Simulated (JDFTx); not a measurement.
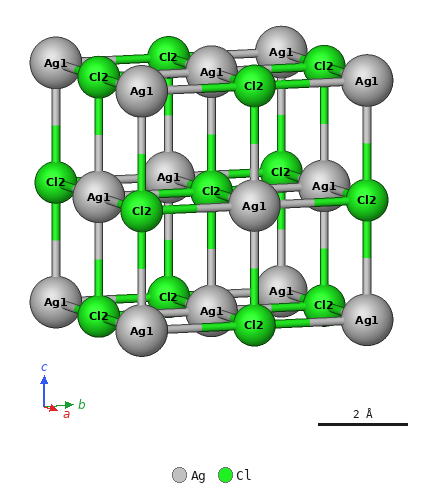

**Figure 1.** The input geometry (ball-and-stick view of the cell 4 times as large as that of the calculation, set on its symmetry axes, seen slightly off an axis; atoms are numbered from 1 in the order of the input). An atom can appear more than once, as a periodic image.

Band-structure run of AgCl

AgCl (Fm-3m, 2 atoms in the cell), computed with Kohn-Sham DFT of a periodic cell, r2SCAN, SG15-PBE-1.2, no spin polarisation (JDFTx 1.7.0 (patched build)).

The structure derives from an entry of the Crystallography Open Database.

### The input
```
lattice \
    0.0000000000     5.1684009509     5.1684009509 \
    5.1684009509     0.0000000000     5.1684009509 \
    5.1684009509     5.1684009509     0.0000000000
coords-type Cartesian
ion Ag     0.0000000000     0.0000000000     0.0000000000 1
ion Cl     5.1684009509     5.1684009509     5.1684009509 1

ion-species pseudo/Ag.upf
ion-species pseudo/Cl.upf
elec-cutoff 40 320
elec-ex-corr mgga-x-r2scan mgga-c-r2scan
elec-smearing Fermi 0.0018374661
elec-n-bands 19
electronic-minimize nIterations 30 energyDiffThreshold 1e-06
davidson-band-ratio 1.3
forces-output-coords Cartesian
include path.kpoints
symmetries none
fix-electron-density run.$VAR

dump-name bands.$VAR
dump End Ecomponents EigStats BandEigs Kpoints Forces
```

### File path.kpoints
```
kpoint +0.0000000000 +0.0000000000 +0.0000000000 0.020000000000
kpoint +0.0714285714 +0.0000000000 +0.0714285714 0.020000000000
kpoint +0.1428571429 +0.0000000000 +0.1428571429 0.020000000000
kpoint +0.2142857143 +0.0000000000 +0.2142857143 0.020000000000
kpoint +0.2857142857 +0.0000000000 +0.2857142857 0.020000000000
kpoint +0.3571428571 +0.0000000000 +0.3571428571 0.020000000000
kpoint +0.4285714286 +0.0000000000 +0.4285714286 0.020000000000
kpoint +0.5000000000 +0.0000000000 +0.5000000000 0.020000000000
kpoint +0.5000000000 +0.0833333333 +0.5833333333 0.020000000000
kpoint +0.5000000000 +0.1666666667 +0.6666666667 0.020000000000
kpoint +0.5000000000 +0.2500000000 +0.7500000000 0.020000000000
kpoint +0.4375000000 +0.3125000000 +0.7500000000 0.020000000000
kpoint +0.3750000000 +0.3750000000 +0.7500000000 0.020000000000
kpoint +0.3281250000 +0.3281250000 +0.6562500000 0.020000000000
kpoint +0.2812500000 +0.2812500000 +0.5625000000 0.020000000000
kpoint +0.2343750000 +0.2343750000 +0.4687500000 0.020000000000
kpoint +0.1875000000 +0.1875000000 +0.3750000000 0.020000000000
kpoint +0.1406250000 +0.1406250000 +0.2812500000 0.020000000000
kpoint +0.0937500000 +0.0937500000 +0.1875000000 0.020000000000
kpoint +0.0468750000 +0.0468750000 +0.0937500000 0.020000000000
kpoint +0.0000000000 +0.0000000000 +0.0000000000 0.020000000000
kpoint +0.0833333333 +0.0833333333 +0.0833333333 0.020000000000
kpoint +0.1666666667 +0.1666666667 +0.1666666667 0.020000000000
kpoint +0.2500000000 +0.2500000000 +0.2500000000 0.020000000000
kpoint +0.3333333333 +0.3333333333 +0.3333333333 0.020000000000
kpoint +0.4166666667 +0.4166666667 +0.4166666667 0.020000000000
kpoint +0.5000000000 +0.5000000000 +0.5000000000 0.020000000000
kpoint +0.5250000000 +0.4500000000 +0.5250000000 0.020000000000
kpoint +0.5500000000 +0.4000000000 +0.5500000000 0.020000000000
kpoint +0.5750000000 +0.3500000000 +0.5750000000 0.020000000000
kpoint +0.6000000000 +0.3000000000 +0.6000000000 0.020000000000
kpoint +0.6250000000 +0.2500000000 +0.6250000000 0.020000000000
kpoint +0.5625000000 +0.2500000000 +0.6875000000 0.020000000000
kpoint +0.5000000000 +0.2500000000 +0.7500000000 0.020000000000
kpoint +0.5000000000 +0.2916666667 +0.7083333333 0.020000000000
kpoint +0.5000000000 +0.3333333333 +0.6666666667 0.020000000000
kpoint +0.5000000000 +0.3750000000 +0.6250000000 0.020000000000
kpoint +0.5000000000 +0.4166666667 +0.5833333333 0.020000000000
kpoint +0.5000000000 +0.4583333333 +0.5416666667 0.020000000000
kpoint +0.5000000000 +0.5000000000 +0.5000000000 0.020000000000
kpoint +0.4791666667 +0.4791666667 +0.5416666667 0.020000000000
kpoint +0.4583333333 +0.4583333333 +0.5833333333 0.020000000000
kpoint +0.4375000000 +0.4375000000 +0.6250000000 0.020000000000
kpoint +0.4166666667 +0.4166666667 +0.6666666667 0.020000000000
kpoint +0.3958333333 +0.3958333333 +0.7083333333 0.020000000000
kpoint +0.3750000000 +0.3750000000 +0.7500000000 0.020000000000
kpoint +0.6250000000 +0.2500000000 +0.6250000000 0.020000000000
kpoint +0.5833333333 +0.1666666667 +0.5833333333 0.020000000000
kpoint +0.5416666667 +0.0833333333 +0.5416666667 0.020000000000
kpoint +0.5000000000 +0.0000000000 +0.5000000000 0.020000000000
```

Hardware: 1 thread of Intel Xeon (Granite Rapids), 32 GiB of memory available, shared host.

Launched with:
```bash
jdftx -c 1 -i bands.in -o bands.out
```

### Output
```
*************** JDFTx 1.7.0 (patched build) ***************

Input parsed successfully to the following command list (including defaults):

basis kpoint-dependent
coords-type Cartesian
core-overlap-check vector
coulomb-interaction Periodic
davidson-band-ratio 1.3
dump End Forces BandEigs EigStats Ecomponents Kpoints
dump-name bands.$VAR
elec-cutoff 40 320
elec-eigen-algo Davidson
elec-ex-corr mgga-x-r2scan mgga-c-r2scan
elec-n-bands 19 1
elec-smearing Fermi 0.00183747
electronic-minimize  \
	dirUpdateScheme      FletcherReeves \
	linminMethod         DirUpdateRecommended \
	nIterations          30 \
	history              15 \
	knormThreshold       0 \
	maxThreshold         no \
	energyDiffThreshold  1e-06 \
	nEnergyDiff          2 \
	convergeAll          no \
	alphaTstart          1 \
	alphaTmin            1e-10 \
	updateTestStepSize   yes \
	alphaTreduceFactor   0.1 \
	alphaTincreaseFactor 3 \
	nAlphaAdjustMax      3 \
	wolfeEnergy          0.0001 \
	wolfeGradient        0.9 \
	abortOnFailedStep    no \
	fdTest               no
exchange-regularization WignerSeitzTruncated
fix-electron-density run.$VAR
fluid None
fluid-ex-corr lda-TF lda-PZ
fluid-gummel-loop 10 1.000000e-05
fluid-minimize  \
	dirUpdateScheme      PolakRibiere \
	linminMethod         DirUpdateRecommended \
	nIterations          100 \
	history              15 \
	knormThreshold       0 \
	maxThreshold         no \
	energyDiffThreshold  0 \
	nEnergyDiff          2 \
	convergeAll          no \
	alphaTstart          1 \
	alphaTmin            1e-10 \
	updateTestStepSize   yes \
	alphaTreduceFactor   0.1 \
	alphaTincreaseFactor 3 \
	nAlphaAdjustMax      3 \
	wolfeEnergy          0.0001 \
	wolfeGradient        0.9 \
	abortOnFailedStep    no \
	fdTest               no
fluid-solvent H2O 55.338 ScalarEOS \
	epsBulk 78.4 \
	pMol 0.92466 \
	epsInf 1.77 \
	Pvap 1.06736e-10 \
	sigmaBulk 4.62e-05 \
	Rvdw 2.61727 \
	Res 1.42 \
	tauNuc 343133 \
	poleEl 15 7 1
forces-output-coords Cartesian
ion Ag   0.000000000000000   0.000000000000000   0.000000000000000 1
ion Cl   5.168400950900000   5.168400950900000   5.168400950900000 1
ion-species pseudo/Ag.upf
ion-species pseudo/Cl.upf
ion-width 0
ionic-minimize  \
	dirUpdateScheme      L-BFGS \
	linminMethod         DirUpdateRecommended \
	nIterations          0 \
	history              15 \
	knormThreshold       0.0001 \
	maxThreshold         no \
	energyDiffThreshold  1e-06 \
	nEnergyDiff          2 \
	convergeAll          no \
	alphaTstart          1 \
	alphaTmin            1e-10 \
	updateTestStepSize   yes \
	alphaTreduceFactor   0.1 \
	alphaTincreaseFactor 3 \
	nAlphaAdjustMax      3 \
	wolfeEnergy          0.0001 \
	wolfeGradient        0.9 \
	abortOnFailedStep    no \
	fdTest               no
kpoint   0.000000000000   0.000000000000   0.000000000000  0.02000000000000
kpoint   0.071428571400   0.000000000000   0.071428571400  0.02000000000000
kpoint   0.142857142900   0.000000000000   0.142857142900  0.02000000000000
kpoint   0.214285714300   0.000000000000   0.214285714300  0.02000000000000
kpoint   0.285714285700   0.000000000000   0.285714285700  0.02000000000000
kpoint   0.357142857100   0.000000000000   0.357142857100  0.02000000000000
kpoint   0.428571428600   0.000000000000   0.428571428600  0.02000000000000
kpoint   0.500000000000   0.000000000000   0.500000000000  0.02000000000000
kpoint   0.500000000000   0.083333333300   0.583333333300  0.02000000000000
kpoint   0.500000000000   0.166666666700   0.666666666700  0.02000000000000
kpoint   0.500000000000   0.250000000000   0.750000000000  0.02000000000000
kpoint   0.437500000000   0.312500000000   0.750000000000  0.02000000000000
kpoint   0.375000000000   0.375000000000   0.750000000000  0.02000000000000
kpoint   0.328125000000   0.328125000000   0.656250000000  0.02000000000000
kpoint   0.281250000000   0.281250000000   0.562500000000  0.02000000000000
kpoint   0.234375000000   0.234375000000   0.468750000000  0.02000000000000
kpoint   0.187500000000   0.187500000000   0.375000000000  0.02000000000000
kpoint   0.140625000000   0.140625000000   0.281250000000  0.02000000000000
kpoint   0.093750000000   0.093750000000   0.187500000000  0.02000000000000
kpoint   0.046875000000   0.046875000000   0.093750000000  0.02000000000000
kpoint   0.000000000000   0.000000000000   0.000000000000  0.02000000000000
kpoint   0.083333333300   0.083333333300   0.083333333300  0.02000000000000
kpoint   0.166666666700   0.166666666700   0.166666666700  0.02000000000000
kpoint   0.250000000000   0.250000000000   0.250000000000  0.02000000000000
kpoint   0.333333333300   0.333333333300   0.333333333300  0.02000000000000
kpoint   0.416666666700   0.416666666700   0.416666666700  0.02000000000000
kpoint   0.500000000000   0.500000000000   0.500000000000  0.02000000000000
kpoint   0.525000000000   0.450000000000   0.525000000000  0.02000000000000
kpoint   0.550000000000   0.400000000000   0.550000000000  0.02000000000000
kpoint   0.575000000000   0.350000000000   0.575000000000  0.02000000000000
kpoint   0.600000000000   0.300000000000   0.600000000000  0.02000000000000
kpoint   0.625000000000   0.250000000000   0.625000000000  0.02000000000000
kpoint   0.562500000000   0.250000000000   0.687500000000  0.02000000000000
kpoint   0.500000000000   0.250000000000   0.750000000000  0.02000000000000
kpoint   0.500000000000   0.291666666700   0.708333333300  0.02000000000000
kpoint   0.500000000000   0.333333333300   0.666666666700  0.02000000000000
kpoint   0.500000000000   0.375000000000   0.625000000000  0.02000000000000
kpoint   0.500000000000   0.416666666700   0.583333333300  0.02000000000000
kpoint   0.500000000000   0.458333333300   0.541666666700  0.02000000000000
kpoint   0.500000000000   0.500000000000   0.500000000000  0.02000000000000
kpoint   0.479166666700   0.479166666700   0.541666666700  0.02000000000000
kpoint   0.458333333300   0.458333333300   0.583333333300  0.02000000000000
kpoint   0.437500000000   0.437500000000   0.625000000000  0.02000000000000
kpoint   0.416666666700   0.416666666700   0.666666666700  0.02000000000000
kpoint   0.395833333300   0.395833333300   0.708333333300  0.02000000000000
kpoint   0.375000000000   0.375000000000   0.750000000000  0.02000000000000
kpoint   0.625000000000   0.250000000000   0.625000000000  0.02000000000000
kpoint   0.583333333300   0.166666666700   0.583333333300  0.02000000000000
kpoint   0.541666666700   0.083333333300   0.541666666700  0.02000000000000
kpoint   0.500000000000   0.000000000000   0.500000000000  0.02000000000000
kpoint-folding 1 1 1
latt-move-scale 1 1 1
latt-scale 1 1 1
lattice  \
	   0.000000000000000    5.168400950900000    5.168400950900000  \
	   5.168400950900000    0.000000000000000    5.168400950900000  \
	   5.168400950900000    5.168400950900000    0.000000000000000
lattice-minimize  \
	dirUpdateScheme      L-BFGS \
	linminMethod         DirUpdateRecommended \
	nIterations          0 \
	history              15 \
	knormThreshold       0 \
	maxThreshold         no \
	energyDiffThreshold  1e-06 \
	nEnergyDiff          2 \
	convergeAll          no \
	alphaTstart          1 \
	alphaTmin            1e-10 \
	updateTestStepSize   yes \
	alphaTreduceFactor   0.1 \
	alphaTincreaseFactor 3 \
	nAlphaAdjustMax      3 \
	wolfeEnergy          0.0001 \
	wolfeGradient        0.9 \
	abortOnFailedStep    no \
	fdTest               no
lcao-params -1 1e-06 0.00183747
pcm-variant GLSSA13
perturb-minimize  \
	nIterations            0 \
	algorithm              MINRES \
	residualTol            0.0001 \
	residualDiffThreshold  0.0001 \
	CGBypass               no \
	recomputeResidual      no
spintype no-spin
subspace-rotation-factor 1 yes
symmetries none
symmetry-threshold 0.0001

Applied RMS atom displacement 0 bohrs to make symmetries exact.

---------- Initializing the Grid ----------
R =
[            0       5.1684       5.1684  ]
[       5.1684            0       5.1684  ]
[       5.1684       5.1684            0  ]
unit cell volume = 276.12
G =
[  -0.607846   0.607846   0.607846  ]
[   0.607846  -0.607846   0.607846  ]
[   0.607846   0.607846  -0.607846  ]
Minimum fftbox size, Smin = [  60  60  60  ]
Chosen fftbox size, S = [  60  60  60  ]

---------- Initializing tighter grid for wavefunction operations ----------
R =
[            0       5.1684       5.1684  ]
[       5.1684            0       5.1684  ]
[       5.1684       5.1684            0  ]
unit cell volume = 276.12
G =
[  -0.607846   0.607846   0.607846  ]
[   0.607846  -0.607846   0.607846  ]
[   0.607846   0.607846  -0.607846  ]
Minimum fftbox size, Smin = [  44  44  44  ]
Chosen fftbox size, S = [  48  48  48  ]

---------- Exchange Correlation functional ----------
Initialized LibXC exchange functional 'Re-regularized SCAN exchange by Furness et al'
Initialized LibXC correlation functional 'Re-regularized SCAN correlation by Furness et al'

---------- Setting up pseudopotentials ----------
Width of ionic core gaussian charges (only for fluid interactions / plotting) set to 0

Reading pseudopotential file 'pseudo/Ag.upf':
  'Ag' pseudopotential, 'PBE' functional
  Generated using ONCVPSP code by D. R. Hamann
  19 valence electrons, 0 orbitals, 6 projectors, 602 radial grid points, with lMax = 2
  Core radius for overlap checks: 2.16 bohrs.

Reading pseudopotential file 'pseudo/Cl.upf':
  'Cl' pseudopotential, 'PBE' functional
  Generated using ONCVPSP code by D. R. Hamann
  7 valence electrons, 0 orbitals, 4 projectors, 602 radial grid points, with lMax = 1
  Core radius for overlap checks: 2.06 bohrs.

Initialized 2 species with 2 total atoms.

Folded 50 k-points by 1x1x1 to 50 k-points.

---------- Setting up k-points, bands, fillings ----------
No reducable k-points.
Computing the number of bands and number of electrons
Calculating initial fillings.
nElectrons:  26.000000   nBands: 19   nStates: 50

----- Setting up reduced wavefunction bases (one per k-point) -----
average nbasis = 3334.680 , ideal nbasis = 3336.434

---------- Setting up ewald sum ----------
Optimum gaussian width for ewald sums = 2.347398 bohr.
Real space sum over 1331 unit cells with max indices [  5  5  5  ]
Reciprocal space sum over 2197 terms with max indices [  6  6  6  ]

---------- Allocating electronic variables ----------
Reading n from file 'run.n' ... done
Reading tau from file 'run.tau' ... done
Initializing wave functions:  (No orbitals for LCAO)  bandwidth-limited random numbers

----------- Band structure minimization -------------
Minimization will be done independently for each quantum number.

---- Minimization of quantum number:     0  [ +0.0000000 +0.0000000 +0.0000000 ]  0.040000000 ----
BandDavidson: Iter:   0  Eband: +0.459774396229808
BandDavidson: Iter:   1  Eband: +0.076280535090493  dEband: -3.834939e-01
BandDavidson: Iter:   2  Eband: -0.057039907568815  dEband: -1.333204e-01
BandDavidson: Iter:   3  Eband: -0.088939784479234  dEband: -3.189988e-02
[... 757 lines of inner loops ...]
BandDavidson: Iter:  10  Eband: -0.102763055245400  dEband: -2.950662e-06
BandDavidson: Iter:  11  Eband: -0.102763878009214  dEband: -8.227638e-07
BandDavidson: Converged (dEband<1.000000e-06)
	FillingsUpdate:  mu: +0.344947888  nElectrons: 26.000000

Dumping 'bands.eigStats' ...
	eMin: -3.086999 at state 20 ( [ +0.000000 +0.000000 +0.000000 ] spin 0 )
	HOMO: +0.318360 at state 39 ( [ +0.500000 +0.500000 +0.500000 ] spin 0 )
	mu  : +0.344948
	LUMO: +0.369629 at state 20 ( [ +0.000000 +0.000000 +0.000000 ] spin 0 )
	eMax: +0.929358 at state 6 ( [ +0.428571 +0.000000 +0.428571 ] spin 0 )
	HOMO-LUMO gap: +0.051269
	Optical gap  : +0.133102 at state 19 ( [ +0.046875 +0.046875 +0.093750 ] spin 0 )
Done!
```

### Results in brief

- outcome: converged
- space group (tolerance 0.01 Å): Fm-3m (225)
- electrons treated: 26
- gap on the band path: 1.40 eV
- wall time: 89 s
- peak memory: 0.12 GiB

### Remarks

Points of doubt noted for this run: coarse mesh; metagga forces on grid.
